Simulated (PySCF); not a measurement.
# CH2BrF (bromofluoromethane): B2PLYP/cc-pVDZ

Aim: the vertical ionisation energy of CH2BrF (bromofluoromethane) at B2PLYP/cc-pVDZ, from 2 runs. 

The results are computed with PySCF 2.14.0.

2 further runs of the same task are left out: 2 set aside as unsound or not needed. Runs told in other sessions of the task aren't counted.

## 1. The system as given

CH2BrF: 5 atoms, total charge 0, spin state singlet. As SMILES, `FCBr`. Geometry: relaxed at PBE0-D4/def2-TZVP.

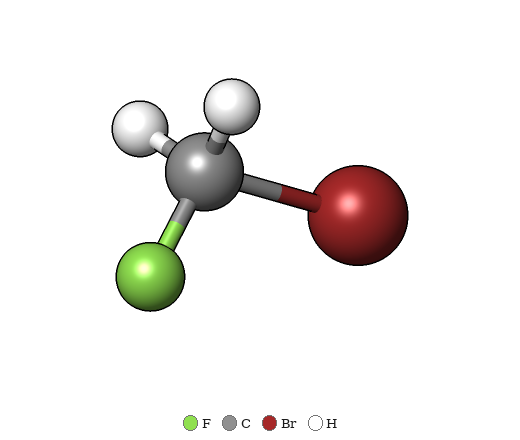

The structure, seen from a chosen angle (fluorine green, carbon grey, bromine red, hydrogen white).

## 2. A single-point energy at B2PLYP/cc-pVDZ

Contents of run.py:

```python
# FCBr
from pyscf import gto, dft, mp

system = gto.Mole()
system.atom = [
    ('F', (0.686900, 1.170700, 0.163000)),
    ('C', (0.150000, -0.066700, 0.076600)),
    ('Br', (-1.544900, -0.012500, -0.855200)),
    ('H', (0.807700, -0.713600, -0.500400)),
    ('H', (-0.049700, -0.451500, 1.074600)),
]
system.verbose = 4
system.max_memory = 1860
system.charge = 0
system.basis = 'cc-pvdz'
system.spin = 0
system.build()

mf = dft.RKS(system, xc='0.53*HF + 0.47*B88, 0.73*LYP')
mf.grids.level = 5
mf.conv_tol = 1e-10
mf.kernel()
if not mf.converged:
    mf = mf.newton().run(mf.mo_coeff, mf.mo_occ)

pt = mp.MP2(mf, frozen=11).run()
energy = mf.e_tot + 0.27 * pt.e_corr
print('PT2 part  %.8f' % (0.27 * pt.e_corr))
print('E(%s) = %.9f' % ('B2PLYP', energy))
```

Command:

```console
$ OMP_NUM_THREADS=1 python run.py
```

Output:

```text
<dir> SyntaxWarning: invalid escape sequence '\W'
  S = {(paw_set(r)[0], bool(re.search(r"spin_orbit\W+true|paw_fr", str((r.get("files") or {}).get("input") or "")) or re.search("(?i)spin.orbit\W+(value\W+)?(true|yes)|value\W+spin-orbit", json.dumps(r.get("inputs"), default=str)))) for r in records}

PySCF version 2.14.0

[INPUT] num. atoms = 5
[INPUT] num. electrons = 52
[INPUT] charge = 0
[INPUT] spin (= nelec alpha-beta = 2S) = 0
[INPUT] symmetry False subgroup None
[INPUT] Mole.unit = angstrom
[INPUT] Symbol           X                Y                Z      unit          X                Y                Z       unit  Magmom
[INPUT]  1 F      0.686900000000   1.170700000000   0.163000000000 AA    1.298052874964   2.212302374028   0.308025358304 Bohr   0.0
[INPUT]  2 C      0.150000000000  -0.066700000000   0.076600000000 AA    0.283458918685  -0.126044732508   0.144753021142 Bohr   0.0
[INPUT]  3 Br    -1.544900000000  -0.012500000000  -0.855200000000 AA   -2.919437889841  -0.023621576557  -1.616093781728 Bohr   0.0
[INPUT]  4 H      0.807700000000  -0.713600000000  -0.500400000000 AA    1.526331790811  -1.348508562490  -0.945618952732 Bohr   0.0
[INPUT]  5 H     -0.049700000000  -0.451500000000   1.074600000000 AA   -0.093919388391  -0.853211345241   2.030699693458 Bohr   0.0

nuclear repulsion = 165.599950194161
number of shells = 22
number of NR pGTOs = 143
number of NR cGTOs = 65
basis = cc-pvdz
ecp = {}

******** <class 'pyscf.dft.rks.RKS'> ********
method = RKS
initial guess = minao
damping factor = 0
level_shift factor = 0
DIIS = <class 'pyscf.scf.diis.CDIIS'>
diis_start_cycle = 1
diis_space = 8
diis_damp = 0
SCF conv_tol = 1e-10
SCF conv_tol_grad = None
SCF max_cycles = 50
direct_scf = True
direct_scf_tol = 1e-13
XC library pyscf.dft.libxc version 7.0.0
    S. Lehtola, C. Steigemann, M. J.T. Oliveira, and M. A.L. Marques.,  SoftwareX 7, 1–5 (2018)
XC functionals = 0.53*HF + 0.47*B88, 0.73*LYP
    A. D. Becke.,  Phys. Rev. A 38, 3098 (1988)
    C. Lee, W. Yang, and R. G. Parr.,  Phys. Rev. B 37, 785 (1988)
    B. Miehlich, A. Savin, H. Stoll, and H. Preuss.,  Chem. Phys. Lett. 157, 200 (1989)
radial grids:
    Treutler-Ahlrichs [JCP 102, 346 (1995); DOI:10.1063/1.469408] (M4) radial grids

becke partition: Becke, JCP 88, 2547 (1988); DOI:10.1063/1.454033
pruning grids: <function nwchem_prune>
grids dens level: 5
symmetrized grids: False
atomic radii adjust function: <function treutler_atomic_radii_adjust>
small_rho_cutoff = 0
Set gradient conv threshold to 1e-05
Initial guess from minao.
tot grids = 178672
init E= -2711.74000875084
  HOMO = -0.32691333238561  LUMO = 0.00547881557853991  gap/eV = 9.04485
cycle= 1 E= -2712.50926829849  delta_E= -0.769  |g|= 0.548  |ddm|= 1.86
  HOMO = -0.333169491199796  LUMO = 0.0149635167473168  gap/eV = 9.47318
cycle= 2 E= -2712.50196932174  delta_E= 0.0073  |g|= 0.614  |ddm|= 0.719
  HOMO = -0.337625761378823  LUMO = 0.054300751875366  gap/eV = 10.66486
cycle= 3 E= -2712.57314383061  delta_E= -0.0712  |g|= 0.0201  |ddm|= 0.358
  HOMO = -0.341004649910534  LUMO = 0.0559686411026954  gap/eV = 10.80219
cycle= 4 E= -2712.57326462759  delta_E= -0.000121  |g|= 0.00979  |ddm|= 0.0258
  HOMO = -0.339702180325975  LUMO = 0.0562257224112415  gap/eV = 10.77375
cycle= 5 E= -2712.5732864294  delta_E= -2.18e-05  |g|= 0.00351  |ddm|= 0.012
  HOMO = -0.339860445614757  LUMO = 0.0565219550024914  gap/eV = 10.78611
cycle= 6 E= -2712.57328964637  delta_E= -3.22e-06  |g|= 0.000468  |ddm|= 0.00324
  HOMO = -0.339975063718831  LUMO = 0.0564095277866796  gap/eV = 10.78617
cycle= 7 E= -2712.57328975511  delta_E= -1.09e-07  |g|= 0.000162  |ddm|= 0.000965
  HOMO = -0.339948607982332  LUMO = 0.0564343331698769  gap/eV = 10.78613
cycle= 8 E= -2712.57328976409  delta_E= -8.98e-09  |g|= 2.45e-05  |ddm|= 0.000223
  HOMO = -0.339953744298501  LUMO = 0.0564348974616555  gap/eV = 10.78628
cycle= 9 E= -2712.57328976435  delta_E= -2.56e-10  |g|= 2.88e-06  |ddm|= 4.46e-05
  HOMO = -0.339953177353205  LUMO = 0.0564350295425351  gap/eV = 10.78627
cycle= 10 E= -2712.57328976435  delta_E= -6.37e-12  |g|= 7.03e-07  |ddm|= 5.49e-06
  HOMO = -0.339953376461126  LUMO = 0.0564348795493199  gap/eV = 10.78627
Extra cycle  E= -2712.57328976436  delta_E= -4.55e-13  |g|= 2.78e-07  |ddm|= 1.42e-06
converged SCF energy = -2712.57328976436

******** <class 'pyscf.mp.mp2.RMP2'> ********
nocc = 15, nmo = 54
frozen orbitals 11
E(RMP2) = -2713.1244336493  E_corr = -0.551143884943839
E(SCS-RMP2) = -2713.10757281599  E_corr = -0.534283051639791
E_corr(same-spin) = -0.146641858030173
E_corr(oppo-spin) = -0.404502026913666
PT2 part  -0.14880885
E(B2PLYP) = -2712.722098613
```

It took 21 s on 1 thread of Arm Neoverse V1, shared host; peak memory 0.33 GiB.

## 3. The doublet cation, same level

Contents of mol.xyz:

```xyz
5
CH2BrF
F      0.686900     1.170700     0.163000
C      0.150000    -0.066700     0.076600
Br    -1.544900    -0.012500    -0.855200
H      0.807700    -0.713600    -0.500400
H     -0.049700    -0.451500     1.074600
```

Contents of job.py:

```python
from pyscf import gto, dft, mp

system = gto.Mole()
system.atom = 'mol.xyz'
system.verbose = 4
system.spin = 1
system.basis = 'cc-pvdz'
system.max_memory = 1860
system.charge = 1
system.build()

mf = dft.UKS(system, xc='0.53*HF + 0.47*B88, 0.73*LYP')
mf.conv_tol = 1e-10
mf.grids.level = 5
mf.kernel()
if not mf.converged:
    mf = mf.newton().run(mf.mo_coeff, mf.mo_occ)

pt = mp.MP2(mf, frozen=11).run()
energy = mf.e_tot + 0.27 * pt.e_corr
print('PT2 part  %.8f' % (0.27 * pt.e_corr))
print('E = %.10f Eh' % energy)
```

Command:

```console
$ OMP_NUM_THREADS=1 python job.py
```

Output:

```text
<dir> SyntaxWarning: invalid escape sequence '\W'
  S = {(paw_set(r)[0], bool(re.search(r"spin_orbit\W+true|paw_fr", str((r.get("files") or {}).get("input") or "")) or re.search("(?i)spin.orbit\W+(value\W+)?(true|yes)|value\W+spin-orbit", json.dumps(r.get("inputs"), default=str)))) for r in records}

PySCF version 2.14.0

[INPUT] num. atoms = 5
[INPUT] num. electrons = 51
[INPUT] charge = 1
[INPUT] spin (= nelec alpha-beta = 2S) = 1
[INPUT] symmetry False subgroup None
[INPUT] Mole.unit = angstrom
[INPUT] Symbol           X                Y                Z      unit          X                Y                Z       unit  Magmom
[INPUT]  1 F      0.686900000000   1.170700000000   0.163000000000 AA    1.298052874964   2.212302374028   0.308025358304 Bohr   0.0
[INPUT]  2 C      0.150000000000  -0.066700000000   0.076600000000 AA    0.283458918685  -0.126044732508   0.144753021142 Bohr   0.0
[INPUT]  3 Br    -1.544900000000  -0.012500000000  -0.855200000000 AA   -2.919437889841  -0.023621576557  -1.616093781728 Bohr   0.0
[INPUT]  4 H      0.807700000000  -0.713600000000  -0.500400000000 AA    1.526331790811  -1.348508562490  -0.945618952732 Bohr   0.0
[INPUT]  5 H     -0.049700000000  -0.451500000000   1.074600000000 AA   -0.093919388391  -0.853211345241   2.030699693458 Bohr   0.0

nuclear repulsion = 165.599950194161
number of shells = 22
number of NR pGTOs = 143
number of NR cGTOs = 65
basis = cc-pvdz
ecp = {}

******** <class 'pyscf.dft.uks.UKS'> ********
method = UKS
initial guess = minao
damping factor = 0
level_shift factor = 0
DIIS = <class 'pyscf.scf.diis.CDIIS'>
diis_start_cycle = 1
diis_space = 8
diis_damp = 0
SCF conv_tol = 1e-10
SCF conv_tol_grad = None
SCF max_cycles = 50
direct_scf = True
direct_scf_tol = 1e-13
number electrons alpha = 26  beta = 25
XC library pyscf.dft.libxc version 7.0.0
    S. Lehtola, C. Steigemann, M. J.T. Oliveira, and M. A.L. Marques.,  SoftwareX 7, 1–5 (2018)
XC functionals = 0.53*HF + 0.47*B88, 0.73*LYP
    A. D. Becke.,  Phys. Rev. A 38, 3098 (1988)
    C. Lee, W. Yang, and R. G. Parr.,  Phys. Rev. B 37, 785 (1988)
    B. Miehlich, A. Savin, H. Stoll, and H. Preuss.,  Chem. Phys. Lett. 157, 200 (1989)
radial grids:
    Treutler-Ahlrichs [JCP 102, 346 (1995); DOI:10.1063/1.469408] (M4) radial grids

becke partition: Becke, JCP 88, 2547 (1988); DOI:10.1063/1.454033
pruning grids: <function nwchem_prune>
grids dens level: 5
symmetrized grids: False
atomic radii adjust function: <function treutler_atomic_radii_adjust>
small_rho_cutoff = 0
Set gradient conv threshold to 1e-05
tot grids = 178672
init E= -2711.74000875084
[... the frontier-level lines of each cycle are left out ...]

cycle= 1 E= -2712.06987829614  delta_E= -0.33  |g|= 0.458  |ddm|= 1.37
cycle= 2 E= -2712.067976547  delta_E= 0.0019  |g|= 0.539  |ddm|= 0.638
cycle= 3 E= -2712.17882393967  delta_E= -0.111  |g|= 0.0492  |ddm|= 0.315
cycle= 4 E= -2712.1808241571  delta_E= -0.002  |g|= 0.021  |ddm|= 0.0616
cycle= 5 E= -2712.18157211674  delta_E= -0.000748  |g|= 0.0107  |ddm|= 0.0389
cycle= 6 E= -2712.1818304533  delta_E= -0.000258  |g|= 0.00421  |ddm|= 0.0268
cycle= 7 E= -2712.18189457126  delta_E= -6.41e-05  |g|= 0.00111  |ddm|= 0.0166
cycle= 8 E= -2712.18189809945  delta_E= -3.53e-06  |g|= 0.000262  |ddm|= 0.00455
cycle= 9 E= -2712.18189819962  delta_E= -1e-07  |g|= 0.0001  |ddm|= 0.000531
cycle= 10 E= -2712.18189822026  delta_E= -2.06e-08  |g|= 3.33e-05  |ddm|= 0.000277
cycle= 11 E= -2712.18189822287  delta_E= -2.61e-09  |g|= 8.94e-06  |ddm|= 0.000105
cycle= 12 E= -2712.18189822307  delta_E= -2.02e-10  |g|= 3.08e-06  |ddm|= 2.84e-05
cycle= 13 E= -2712.1818982231  delta_E= -2.27e-11  |g|= 1.49e-06  |ddm|= 8.16e-06
Extra cycle  E= -2712.18189822309  delta_E= 2.73e-12  |g|= 1.2e-06  |ddm|= 2.21e-06
converged SCF energy = -2712.18189822309  <S^2> = 0.75408965  2S+1 = 2.0040855

******** <class 'pyscf.mp.ump2.UMP2'> ********
nocc = (np.int64(15), np.int64(14)), nmo = (54, 54)
frozen orbitals 11
E(UMP2) = -2712.7096513545  E_corr = -0.52775313140561
E(SCS-UMP2) = -2712.69424488804  E_corr = -0.512346664940909
E_corr(same-spin) = -0.13956587624518
E_corr(oppo-spin) = -0.38818725516043
PT2 part  -0.14249335
E = -2712.3243915686 Eh
```

Wall time 31 s (1 thread of Arm Neoverse V1, shared host); peak memory 0.35 GiB.

## 4. Summary of results

At B2PLYP/cc-pVDZ, 11 core orbitals frozen:

| quantity | value |
| --- | --- |
| singlet CH2BrF: total energy | -2712.72210 Eh |
| singlet CH2BrF: dipole moment (SCF part) | 1.88 D |
| singlet CH2BrF: HOMO energy (SCF part's orbitals) | -9.25 eV |
| singlet CH2BrF: LUMO energy (SCF part's orbitals) | 1.54 eV |
| singlet CH2BrF: HOMO–LUMO gap (SCF part's orbitals) | 10.79 eV |
| doublet cation: total energy | -2712.32439 Eh |
| doublet cation: HOMO energy (SCF part's orbitals) (highest over α and β) | -17.74 eV |
| doublet cation: LUMO energy (SCF part's orbitals) (lowest over α and β) | -12.04 eV |
| doublet cation: ⟨S²⟩ | 0.754 |
| vertical ionisation energy (to the doublet cation) | 10.822 eV |

In words: The vertical ionisation energy comes to 10.82 eV (1044 kJ/mol). −ε(HOMO) before ionisation, 9.25 eV, is 1.57 eV below this ionisation energy. Mulliken charges (doublet cation) run from -0.16 on F1 to +0.63 on Br3; they depend strongly on the basis.
